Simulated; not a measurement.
# FeCo3: convergence and cost

Aim, for FeCo3: sweep the ratio of density to wavefunction cutoff, then make a cell with atoms moved and axes strained at random.

Computed with an electronic-structure code (DFT PBEsol, scalar-relativistic, plane waves, PAW, unless a step's input says otherwise).

1 further run of the same task is left out (set aside as unsound or not needed). Runs told in other sessions of the task aren't counted.

**1. The starting structure**

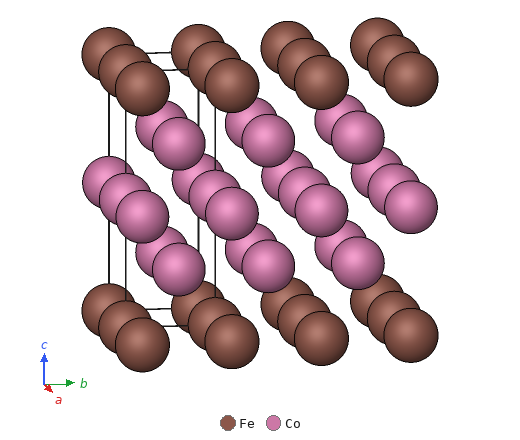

Start, viewed slightly off an axis; iron brown, cobalt pink. 2×3×1 cells are drawn. Atoms on the faces are drawn again on the opposite ones.

Structure file:

```cif
data_structure
_symmetry_space_group_name_H-M 'P4/mmm'
_symmetry_Int_Tables_number 123
_cell_length_a 2.4660
_cell_length_b 2.4660
_cell_length_c 7.0635
_cell_angle_alpha 90.000
_cell_angle_beta 90.000
_cell_angle_gamma 90.000
_cell_volume 42.95
loop_
_atom_site_label
_atom_site_type_symbol
_atom_site_symmetry_multiplicity
_atom_site_Wyckoff_symbol
_atom_site_fract_x
_atom_site_fract_y
_atom_site_fract_z
_atom_site_occupancy
Fe1 Fe 1 a 0.00000 0.00000 0.00000 1
Co1 Co 2 h 0.50000 0.50000 0.74540 1
Co2 Co 1 b 0.00000 0.00000 0.50000 1
```

The structure comes from the Materials Project (structure only); it is used as listed.

**2. The base input**

input.yaml

```yaml
crystal:
  lattice:
    - [2.46601, 0.0, 0.0]
    - [0.0, 2.46601, 0.0]
    - [0.0, 0.0, 7.063459]
  atoms:
    - { symbol: Fe, position: [0.0, 0.0, 0.0], spin: 2.76 }
    - { symbol: Co, position: [0.5, 0.5, 0.745404], spin: 1.86 }
    - { symbol: Co, position: [0.0, 0.0, 0.5], spin: 1.91 }
    - { symbol: Co, position: [0.5, 0.5, 0.254596], spin: 1.86 }
basis:
  ecutwfc: 420
kpoints:
  mp_grid: { grid: [16, 16, 6] }
hamiltonian:
  xc: pbesol
scf:
  occupations: { method: gaussian, width: 0.1 }
output:
  forces: true
  stress: true
  eigenvalues: true
  populations: true
magnetization:
  spin_polarized: true
```

It was run beforehand and gave: -4931.9203 eV/atom at zero smearing, pressure -2.63 GPa, largest force 0.162 eV/Å, no gap on the mesh, site moments Fe +2.43, Co +1.66 (×2), Co +1.73 μB, in 16 SCF cycles and 39 s.

**3. Ratio of density to wavefunction cutoff set to 2**

input.yaml

```yaml
crystal:
  lattice:
    - [2.46601, 0.0, 0.0]
    - [0.0, 2.46601, 0.0]
    - [0.0, 0.0, 7.063459]
  atoms:
    - { symbol: Fe, position: [0.0, 0.0, 0.0], spin: 2.67 }
    - { symbol: Co, position: [0.5, 0.5, 0.745404], spin: 1.82 }
    - { symbol: Co, position: [0.0, 0.0, 0.5], spin: 1.9 }
    - { symbol: Co, position: [0.5, 0.5, 0.254596], spin: 1.82 }
basis:
  ecutwfc: 420
  ecutrho_ratio: 2
kpoints:
  mp_grid: { grid: [16, 16, 6] }
hamiltonian:
  xc: pbesol
scf:
  occupations: { method: gaussian, width: 0.1 }
output:
  forces: true
  stress: true
  eigenvalues: true
  populations: true
magnetization:
  spin_polarized: true
```

Run with:

```sh
dft run input.yaml --threads 1 --pin off --max-ram 2560MiB --backend cpu --events-out ev --progress --plain --runs-dir out
```

The program printed:

```text
Warning: basis.ecutrho_ratio = 2 (ecutrho = 840 eV) is below the records' recommended 1680 eV
settings of this run that can trade accuracy for cost: basis.ecutrho_ratio < 4. Do not mix this run's numbers with those of runs without the same settings; the input reference describes each key
Warning: RAYON_NUM_THREADS=1 ignored (pool sized by the plan → 1); use --threads N
Engine: dft, x86_64-unknown-linux-gnu
Pseudopotentials: kind: paw
Pseudopotential: Fe, paw, valence charge 16, recommended cutoff 420 eV (normal), Fe.paw
Pseudopotential: Co, paw, valence charge 17, recommended cutoff 420 eV (normal), Co.paw
Functional definition: PBEsol
  exchange = pbesol_x
  correlation = pbesol_c
Crystal: 4 atoms, lattice volume = 42.954 Å³
Basis set: ecut = 420 eV, 807 PW (Γ), exchange–correlation on 32×32×80 points (8 copies of the dense FFT grid, shifted against one another)
Bands: 46, of which v1, the nominal top of the filled ones, is band 34 counted from 1 (33 counted from 0)
Symmetry: 16 space group operations
Space group: P4/mmm (ITA 123), of the structure as read, at distance tolerance 3.5e-5 Å
Magnetic group: BNS 123.339 (UNI 999), of the structure as read, at distance tolerance 3.5e-5 Å
k-points: 180 of 1536
Non-local potential: Fe, projectors of the file, l = 0: 3, l = 1: 2, l = 2: 3, l = 3: 1
Non-local potential: Co, projectors of the file, l = 0: 3, l = 1: 2, l = 2: 3, l = 3: 1
PAW form: soft (Blöchl's): semilocal exchange-correlation on the pseudo side does not see the compensation charge
PAW frozen core: Fe, regenerated for the run's functional, and the local potential with it (the file was generated under x = pbe(κ = 0.804, μ = 0.2195149727645171), c = pbe(β = 0.06672455060314922))
PAW frozen core: Co, regenerated for the run's functional, and the local potential with it (the file was generated under x = pbe(κ = 0.804, μ = 0.2195149727645171), c = pbe(β = 0.06672455060314922))
PAW one-centre angular grid: Fe, 590 points (default); XC on 64 Gauss nodes
PAW one-centre angular grid: Co, 590 points (default); XC on 64 Gauss nodes
Initial density: superposition of atomic densities (chi_scale 0.1, normalization cell)
Starting moments: Σ|m| = 8.21 μB on 4 of 4 sites
Initial wavefunctions: pseudopotential atomic-orbital guess
Functional: x = pbesol(κ = 0.804, μ = 0.12345679012345678), c = pbesol(β = 0.046)
SCF iter   1: F=—  HF=-19727.423374 eV  |F-HF|=—  |Δ(HF+E_count)|=         —  Δρ=9.05e-2 (↑8.22e-2 ↓9.05e-2)  dr2=6.68e0  dr2_m=3.59e-1  M=6.995 μB ∫|m|=7.208 μB  β_m=0.30  ethr=3.10e-3  ⟨swp⟩=5.6  Hψ=53505  notcnv=0  defer=313
Mixer restart at iter 1: flushing history
preconditioner: auto → Kerker (q_TF=auto, 2.938 Å⁻¹)  [metal: Δε(μ)=0.002 eV  Ē_g=9.038 eV  σ=0.100 eV  W_gap=0.01  n_scr=18 (ndim 8)  ℏωp=33.5 eV  f_vac=0.000  D(μ)=5.55/eV (n_scr^D=74)]
spin=Collinear: Kerker preconditioning applied to the charge; magnetization (m = ρ↑ − ρ↓) channel mixes plain (no charge-response kernel on spin).
SCF iter   2: F=—  HF=-19725.111105 eV  |F-HF|=—  |Δ(HF+E_count)|=    2.31e0  Δρ=4.42e-2 (↑1.48e-2 ↓4.42e-2)  dr2=5.12e-1  dr2_m=2.75e-1  M=7.492 μB ∫|m|=7.774 μB  β_m=0.35  ethr=3.10e-3  ⟨swp⟩=2.2  Hψ=27862  notcnv=0  defer=1639
SCF iter   3: F=—  HF=-19726.116087 eV  |F-HF|=—  |Δ(HF+E_count)|=    1.00e0  Δρ=2.08e-2 (↑2.08e-2 ↓1.69e-2)  dr2=3.64e-2  dr2_m=1.18e-1  M=7.469 μB ∫|m|=7.817 μB  β_m=0.55  ethr=7.64e-4  ⟨swp⟩=2.0  Hψ=19972  notcnv=0  defer=1639
SCF iter   4: F=—  HF=-19727.336061 eV  |F-HF|=—  |Δ(HF+E_count)|=    1.22e0  Δρ=1.92e-2 (↑1.92e-2 ↓1.02e-2)  dr2=1.35e-1  dr2_m=3.47e-2  M=7.370 μB ∫|m|=7.788 μB  β_m=0.78  ethr=5.44e-5  ⟨swp⟩=2.0  Hψ=31671  notcnv=0  defer=1637
SCF iter   5: F=—  HF=-19727.715984 eV  |F-HF|=—  |Δ(HF+E_count)|=   3.80e-1  Δρ=1.38e-2 (↑1.38e-2 ↓3.58e-3)  dr2=6.82e-2  dr2_m=1.55e-2  M=7.322 μB ∫|m|=7.785 μB  β_m=0.67  ethr=5.44e-5  ⟨swp⟩=2.0  Hψ=31820  notcnv=0  defer=1637
SCF iter   6: F=—  HF=-19727.724705 eV  |F-HF|=—  |Δ(HF+E_count)|=   8.72e-3  Δρ=5.14e-3 (↑5.14e-3 ↓2.04e-3)  dr2=1.33e-2  dr2_m=2.60e-3  M=7.281 μB ∫|m|=7.750 μB  β_m=0.73  ethr=5.44e-5  ⟨swp⟩=2.0  Hψ=28953  notcnv=0  defer=1650
SCF iter   7: F=—  HF=-19727.726240 eV  |F-HF|=—  |Δ(HF+E_count)|=   1.54e-3  Δρ=1.55e-3 (↑1.55e-3 ↓1.27e-3)  dr2=1.02e-3  dr2_m=5.16e-4  M=7.279 μB ∫|m|=7.754 μB  β_m=0.77  ethr=1.99e-5  ⟨swp⟩=2.1  Hψ=21445  notcnv=0  defer=1651
SCF iter   8: F=—  HF=-19727.726949 eV  |F-HF|=—  |Δ(HF+E_count)|=   7.09e-4  Δρ=8.00e-4 (↑8.00e-4 ↓6.27e-4)  dr2=8.00e-4  dr2_m=6.43e-5  M=7.278 μB ∫|m|=7.758 μB  β_m=0.89  ethr=1.52e-6  ⟨swp⟩=2.2  Hψ=20989  notcnv=0  defer=1651
SCF iter   9: F=—  HF=-19727.726974 eV  |F-HF|=—  |Δ(HF+E_count)|=   2.53e-5  Δρ=6.60e-4 (↑5.74e-4 ↓6.60e-4)  dr2=3.32e-4  dr2_m=1.44e-5  M=7.275 μB ∫|m|=7.755 μB  β_m=0.71  ethr=1.19e-6  ⟨swp⟩=2.0  Hψ=21892  notcnv=0  defer=1651
SCF iter  10: F=—  HF=-19727.726903 eV  |F-HF|=—  |Δ(HF+E_count)|=   7.10e-5  Δρ=2.58e-4 (↑2.58e-4 ↓2.42e-4)  dr2=5.95e-5  dr2_m=3.53e-6  M=7.273 μB ∫|m|=7.754 μB  β_m=0.79  ethr=4.96e-7  ⟨swp⟩=2.0  Hψ=26917  notcnv=0  defer=1651
SCF iter  11: F=—  HF=-19727.726917 eV  |F-HF|=—  |Δ(HF+E_count)|=   1.38e-5  Δρ=1.42e-4 (↑6.56e-5 ↓1.42e-4)  dr2=1.53e-5  dr2_m=9.19e-7  M=7.274 μB ∫|m|=7.755 μB  β_m=0.90  ethr=8.87e-8  ⟨swp⟩=2.0  Hψ=21106  notcnv=0  defer=1651
SCF iter  12: F=—  HF=-19727.726920 eV  |F-HF|=—  |Δ(HF+E_count)|=   3.23e-6  Δρ=4.25e-5 (↑2.17e-5 ↓4.25e-5)  dr2=1.30e-6  dr2_m=9.58e-8  M=7.275 μB ∫|m|=7.755 μB  β_m=0.93  ethr=2.28e-8  ⟨swp⟩=1.8  Hψ=19514  notcnv=0  defer=1651
SCF iter  13: F=—  HF=-19727.726920 eV  |F-HF|=—  |Δ(HF+E_count)|=   1.07e-7  Δρ=2.08e-5 (↑2.08e-5 ↓2.07e-5)  dr2=3.59e-7  dr2_m=2.79e-8  M=7.275 μB ∫|m|=7.755 μB  β_m=0.90  ethr=1.93e-9  ⟨swp⟩=2.2  Hψ=24644  notcnv=0  defer=1651
SCF iter  14: F=—  HF=-19727.726920 eV  |F-HF|=—  |Δ(HF+E_count)|=   6.86e-8  Δρ=1.61e-5 (↑6.79e-6 ↓1.61e-5)  dr2=1.51e-7  dr2_m=1.42e-8  M=7.275 μB ∫|m|=7.755 μB  β_m=0.95  ethr=5.36e-10  ⟨swp⟩=2.1  Hψ=22143  notcnv=0  defer=1651
SCF iter  15: F=—  HF=-19727.726920 eV  |F-HF|=—  |Δ(HF+E_count)|=   1.00e-8  Δρ=1.14e-5 (↑1.14e-5 ↓9.60e-6)  dr2=1.35e-7  dr2_m=8.16e-9  M=7.275 μB ∫|m|=7.755 μB  β_m=0.81  ethr=2.25e-10  ⟨swp⟩=2.0  Hψ=23897  notcnv=0  defer=1651
SCF iter  16: F=—  HF=-19727.726920 eV  |F-HF|=—  |Δ(HF+E_count)|=   1.62e-8  Δρ=1.82e-6 (↑1.82e-6 ↓1.45e-6)  dr2=1.97e-9  dr2_m=3.56e-10  M=7.275 μB ∫|m|=7.755 μB  β_m=0.88  ethr=2.02e-10  ⟨swp⟩=2.0  Hψ=19879  notcnv=0  defer=1651
SCF iter  17: F=-19727.726920 eV  HF=-19727.726920 eV  |F-HF|=1.18e-8  |Δ(HF+E_count)|=   1.17e-9  Δρ=4.63e-6 (↑1.10e-6 ↓4.63e-6)  dr2=1.32e-8  dr2_m=1.31e-9  M=7.275 μB ∫|m|=7.755 μB  ethr=2.94e-12  ⟨swp⟩=5.8  Hψ=63312  notcnv=0
SCF 1 converged in 17 iterations: F = -19727.726920 eV  dr2 = 1.32e-8
SCF converged after 17 iterations
Magnetization: 7.2746 μB (37.1373 up, 29.8627 down)
Absolute magnetization: 7.7569 μB (∫|ρ↑−ρ↓|, with the PAW one-centre terms)
Spin contamination: 0.1024 ħ² per cell (⟨S²⟩ above its minimum at these occupations)
Per-site moments (μB) at R_I (Å): [(2.4260885602356286, 1.0172291249999998), (1.6603355001157032, 1.014220151917746), (1.7270985479505292, 1.014220151917746), (1.6603355001157034, 1.014220151917746)]
Free energy (F): -19727.726920 eV
Harris-Foulkes:  -19727.726920 eV  (|F-HF|=1.18e-8)
Internal energy: -19727.705579 eV  (E = F + TS)
E sigma→0 (E₀):  -19727.716250 eV
Entropy (-TS):   -0.021341 eV (-5.335 meV/atom)
Fermi energy:    19.044428 eV
--- Per-component energies (eV) ---
  E_band       = -916.683129
  E_kinetic    = 1714.238983
  E_local      = -10485.400608  (includes V_loc(G=0)·N_el)
  E_nonlocal   = 1587.057798
  E_hartree    = 4395.971739
  E_xc         = -591.218895
  E_vxc        = -766.096937  (∫ρ·V_xc dr)
  E_paw        = -5782.781594  (= ΣΔE_a)
  E_vpaw       = -1758.413539  (= ΣTr[D̂ρ^β])
  E_aug_tail   = -0.013905  (compensation charges beyond the density's cutoff)
  E_ewald      = -10566.303556
  E_core_change = 0.744459  (= ΣΔE_core)
  E_smearing   = -0.021341  (= −TS)
  E_closure    = 0.000000  (closes the sum)
  Σ components = -19727.726920   (vs F -19727.726920, Δ=0.00e0)
--- Forces (eV/Å), atoms counted from 1 ---
  atom   1  Fe    -0.00000000     0.00000000     0.00000000
  atom   2  Co     0.00000000     0.00000000    -0.16279870
  atom   3  Co    -0.00000000     0.00000000     0.00000000
  atom   4  Co     0.00000000     0.00000000     0.16279870
  max |Σ_I F_I| component: 2.78e-17 eV/Å
--- Stress (GPa, compression-positive) ---
       -1.613994       0.000000       0.000000
        0.000000      -1.613994       0.000000
        0.000000       0.000000      -2.056189
  P = ⅓ Tr σ = -1.7614 GPa (-17.614 kbar)
--- Band table (eV; the first three rows and the last of 360) ---
  k-point 0 ↑: bands = ["-76.8271", "-76.6739", "-76.6683", "-68.8760", "-40.3006", "-40.1224", "-40.1224", "-40.0527", "-39.9935", "-39.9829", "-39.9829", "-39.9668", "-39.9668", "-35.0830", "-34.8829", "-34.8829", "9.8599", "12.6735", "12.6957", "13.6383", "14.3316", "15.2971", "15.3065", "16.3599", "16.4130", "16.4130", "16.8037", "16.8216", "17.4019", "17.4019", "17.4755", "17.4755", "17.4831", "17.5106", "17.9101", "18.0212", "18.4372", "18.7884", "18.7884", "21.3161", "28.6537", "34.0933", "34.0933", "38.5081", "38.5347", "38.5347"]
  k-point 1 ↑: bands = ["-76.8271", "-76.6740", "-76.6682", "-68.8760", "-40.3005", "-40.1224", "-40.1224", "-40.0531", "-39.9931", "-39.9830", "-39.9830", "-39.9667", "-39.9667", "-35.0830", "-34.8829", "-34.8829", "9.9513", "11.9688", "13.2781", "13.6574", "14.3609", "15.0491", "15.5631", "16.3219", "16.4403", "16.4403", "16.8452", "17.0485", "17.1600", "17.1600", "17.4471", "17.5189", "17.7407", "17.7407", "17.8611", "18.0711", "18.4281", "18.7355", "18.7355", "20.8714", "29.2323", "34.2382", "34.2382", "36.6271", "37.3628", "37.3628"]
  k-point 2 ↑: bands = ["-76.8271", "-76.6740", "-76.6682", "-68.8760", "-40.3004", "-40.1223", "-40.1223", "-40.0540", "-39.9924", "-39.9832", "-39.9832", "-39.9665", "-39.9665", "-35.0830", "-34.8829", "-34.8829", "10.2198", "11.2779", "13.6055", "13.7076", "14.4439", "14.8258", "15.8134", "16.2117", "16.5162", "16.5162", "16.9299", "16.9299", "16.9978", "17.3422", "17.5384", "17.6852", "17.7962", "18.0374", "18.0374", "18.1380", "18.4066", "18.5882", "18.5882", "19.8498", "30.6617", "34.5596", "34.6604", "34.6604", "36.2769", "36.2769"]
  k-point 179 ↓: bands = ["-74.6904", "-74.6195", "-74.6195", "-65.9861", "-38.3052", "-38.3052", "-38.1883", "-38.1883", "-38.1548", "-38.1316", "-38.1316", "-38.0676", "-38.0669", "-32.4141", "-32.4141", "-32.2173", "15.2029", "15.2785", "15.4294", "15.6637", "15.8631", "15.8631", "16.1757", "16.1757", "18.6767", "18.6767", "18.8992", "18.8992", "19.8565", "19.8658", "20.0405", "20.4700", "20.5214", "20.5217", "20.7802", "21.6747", "24.2925", "24.2925", "24.4028", "24.4028", "29.8664", "29.9137", "30.2798", "30.4390", "31.5230", "31.5230"]
--- Löwdin populations: 4 sites ---
  site symbol       q [e]    m [muB]
     0     Fe     15.7937     2.4865
     1     Co     16.7671     1.6535
     2     Co     16.7715     1.7138
     3     Co     16.7671     1.6535
  spilling = 0.013441 (of n_electrons = 67.000000)
settings of this run that can trade accuracy for cost: basis.ecutrho_ratio < 4. Do not mix this run's numbers with those of runs without the same settings; the input reference describes each key
```

Wall time 63 s (1 thread of Intel Xeon 6975P-C (Granite Rapids), shared host); peak memory 0.96 GiB.

This run gives -4931.9291 eV/atom at zero smearing, pressure -1.76 GPa, largest force 0.163 eV/Å and no gap on the mesh. Site moments in spheres: Fe +2.43, Co +1.66 (×2), Co +1.73 μB; cell moment 7.27 μB. The log warns that the cutoff lies under the recommended one.

(Part 1 of 4 ends here.)
